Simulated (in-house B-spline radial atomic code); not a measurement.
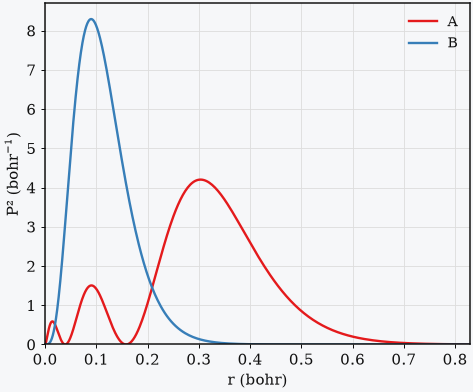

Ag³⁶⁺ (Z = 47, 11 electrons); electrons: [Ne] 3s1 (high spin). Level of theory: scalar-relativistic (spin-free one-electron X2C) B97-1, spin-polarised, spherical fractional occupations, Fermi nucleus, basis-set limit. Computed with an in-house B-spline radial code. Radial functions and radii carry no picture-change correction.

```
Z = 47
electrons = 11.0
configuration = [Ne] 3s1
hamiltonian = x2c
method = b97_1
spin_polarised = True
nucleus = fermi
rms_radius = 4.5454
mass_number = 107
atomic_mass = 106.905091509
speed_of_light = 137.035999084
```

The plot shows the radial probability densities P² of 2p up and 3s up.

Which curve belongs to which orbital?

A is 3s up; B is 2p up. 2p up: outer maximum at 0.0899 bohr, ⟨r⟩ = 0.115 bohr, 0 nodes, eigenvalue −5442 eV; 3s up: outer maximum at 0.303 bohr, ⟨r⟩ = 0.319 bohr, 2 nodes, eigenvalue −2351 eV.

Time and hardware: the calculation behind this took 0.2 s (wall time) on one thread (processor not recorded).
